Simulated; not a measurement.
# BAsNH₅: single-point calculation

- system: BAsNH₅
- method: RKS PBE0-D4/def2-TZVPP

The geometry comes from this level: PBE0-D4/def2-TZVP.

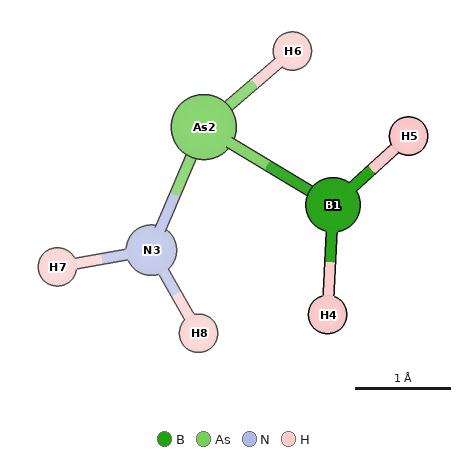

Fig. 1: The structure as given in the input (ball-and-stick view, seen at a tilt; atoms are numbered from 1 in the order of the input). Bond lengths as drawn: As–B 1.97 Å, As–H 1.52 Å, As–N 1.85 Å, B–H 1.19 to 1.20 Å and H–N 1.01 Å.

### Input
```yaml
crystal:
  periodic: [false, false, false]
  atoms:
    - {symbol: B, position_ang: [-0.903492, 0.664936, -0.956899]}
    - {symbol: As, position_ang: [0.721755, 0.657256, 0.160482]}
    - {symbol: N, position_ang: [0.899978, -1.044837, 0.874935]}
    - {symbol: H, position_ang: [-1.243723, -0.307057, -1.563449]}
    - {symbol: H, position_ang: [-1.452739, 1.710926, -1.132048]}
    - {symbol: H, position_ang: [0.159299, 1.384481, 1.368532]}
    - {symbol: H, position_ang: [1.769874, -1.461117, 0.573267]}
    - {symbol: H, position_ang: [0.141349, -1.661789, 0.619380]}
basis:
  gaussian: {orbitals: def2-TZVPP}
hamiltonian: {xc: pbe0, dispersion: d4}
output: {orbitals: {seedname: orbitals}}
```

Run on 2 threads of Arm Neoverse V2, 23 GiB of memory available, shared host.

Launch command:
```bash
dft run in.yaml --threads 2 --pin off --events-out ev --progress --plain --max-ram 4352MiB
```

### Log
```
Functional definition: PBE0
  name "PBE0"
  cite "Adamo & Barone, J. Chem. Phys. 110, 6158 (1999) doi:10.1063/1.478522"
  cite "Perdew, Burke & Ernzerhof, Phys. Rev. Lett. 77, 3865 (1996) doi:10.1103/PhysRevLett.77.3865"
  parent pbe
  parameter a = 0.25
  parameter kappa = 0.804
  parameter beta = 0.06672455060314922
  exchange = (1 - a)*pbe_x(kappa = kappa, mu = beta*pi^2/3) + a*exact_x
  correlation = pbe_c(beta = beta)
1042 factors; their error is unknown
mean field evaluation 1: about -63072.3013 eV, gradient 5.7e1 eV
mean field evaluation 2: about -63063.3509 eV, gradient 8.2e1 eV
mean field evaluation 4: about -63078.5855 eV, gradient 5.0e0 eV
mean field evaluation 8: about -63078.9107 eV, gradient 4.6e-1 eV
mean field evaluation 16: about -63078.9108 eV, gradient 1.9e-5 eV
mean field -63078.91084537 eV, -2318.1072171458 hartree, gradient 1.9e-5 eV, S^2 0.000000; 0 other end points of the search recorded, 0 dependent functions left out
reference -63078.91087512 eV, -2318.1072182391 hartree; 25, 25 occupied and 155, 155 virtual orbitals, 1042 factors
Total energy: -63079.02263447 eV, -2318.1113253195 hartree
```

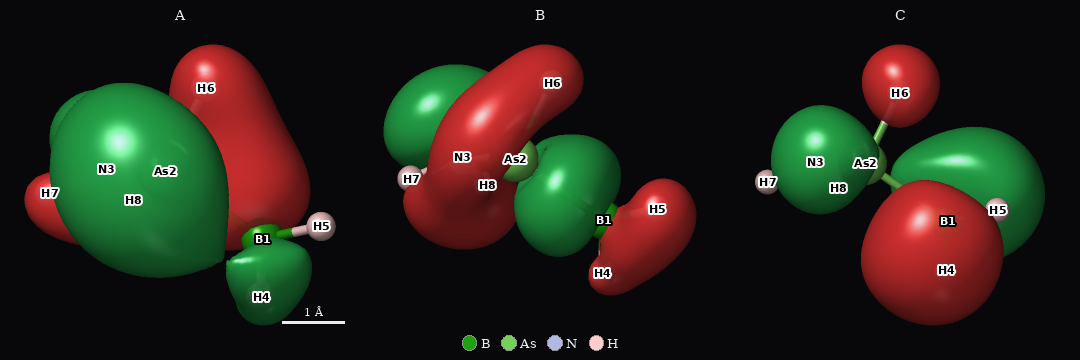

Fig. 2: Three frontier orbitals at ±0.08 Å⁻³ᐟ² (green and red are the two phases). B is the HOMO−1 (−7.57 eV). By Hirshfeld shares it lies mainly on N3 (45 %), As2 (25 %) and B1 (15 %). A is the HOMO (−7.03 eV). C is the LUMO (−2.02 eV). Its weight (Hirshfeld) is mainly on B1 (55 %) and As2 (20 %). The HOMO–LUMO gap is 5.01 eV between the orbital energies.

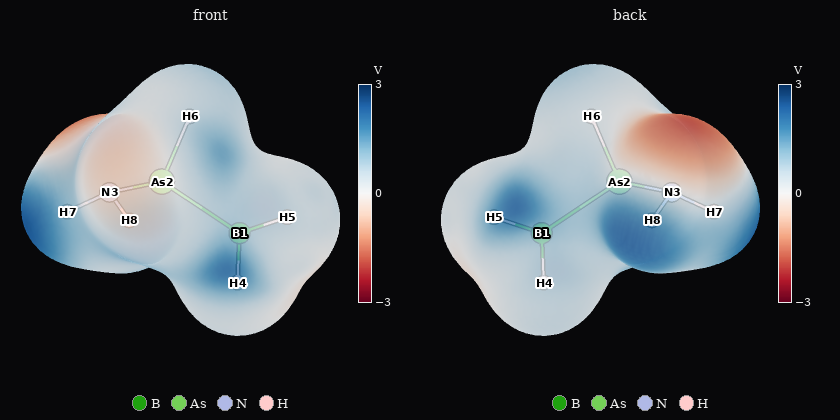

Fig. 3: The molecular electrostatic potential painted on the density surface at 0.004 e/bohr³, seen at a tilt and from behind; the colour scale runs from red (negative) to blue (positive). A positive charge is drawn to the negative regions and a negative charge to the positive ones.

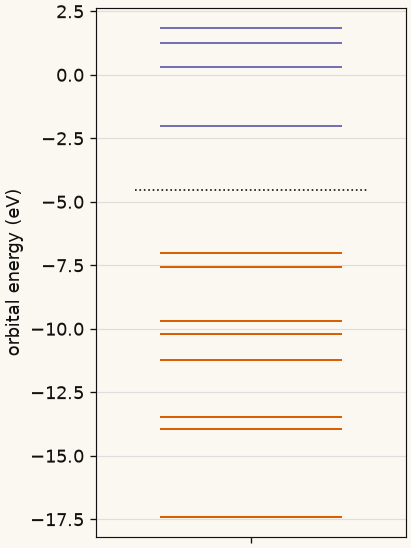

Fig. 4: Orbital energies near the frontier; the dotted line parts filled from empty levels, and levels within 0.02 eV of each other stand side by side. Highest filled −7.03 eV, lowest empty −2.02 eV, 5.01 eV apart.

### Results in brief

```csv
quantity,value
outcome,converged
total energy,−63079.0226 eV
mean-field energy,−63078.9109 eV
dispersion energy,−0.1118 eV
SCF solution under orbital rotations,stable
HOMO,−7.03 eV
LUMO,−2.02 eV
wall time,2.2 s (CPU time 4.2 s)
peak memory,0.37 GiB
```
